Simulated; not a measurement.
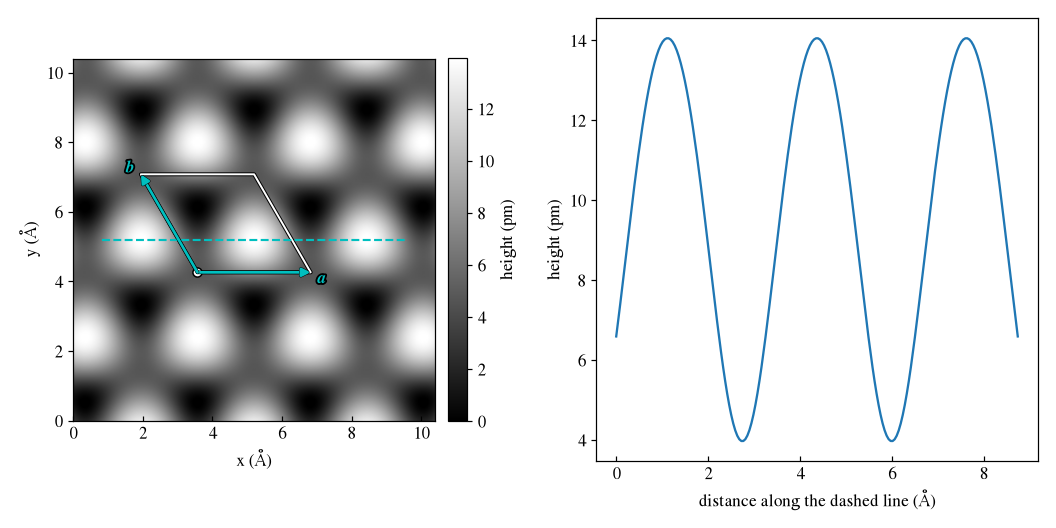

Constant-current image at a set point of 4.9 × 10⁻⁶ e/Å³ of monolayer Nb2CS2, sample bias −2.00 V. The white outline is the surface cell of the coordinates below, with its origin (dot) on a lattice point and its vectors a and b marked. The right panel is the profile along the dashed line.

Tersoff–Hamann simulation (s-wave tip); biases are sample biases. Bias windows are sharp sums over the levels of the k mesh.

Computed with an electronic-structure code, DFT PBE+D3(BJ), scalar-relativistic, plane waves, PAW. Cutoff 420 eV, 30 × 30 k-points, Gaussian smearing 0.05 eV, dipole correction. No spin polarisation. The run warns that the functional's potential is rough in the thin density of the vacuum, where the tip is; weak contrasts and barriers may feel it. On this mesh the free atoms still feel up to 0.09 eV/Å.

```xyz
5
Lattice="3.2512 0.0000 0.0000 -1.6256 2.8156 0.0000 0.0000 0.0000 23.6628" Properties=species:S:1:pos:R:3 pbc="T T T"
S     0.0000    1.8771    8.9967
Nb    1.6256    0.9385   10.6448
C     0.0000    0.0000   11.8314
Nb    0.0000    1.8771   13.0180
S     1.6256    0.9385   14.6661
```

The last single point, restarted from the relaxation's density, took 35 s on 1 thread of Intel(R) Xeon(R) 6975P-C (Granite Rapids), on a shared host, peak memory 0.69 GiB.

**What lies under the maxima and minima of this image?**

The brightest spots lie over the top S atoms; the darkest points are over the sites above the Nb atoms 1.6 Å below the top plane. The corrugation is 14 pm at a mean tip height of 4.0 Å.
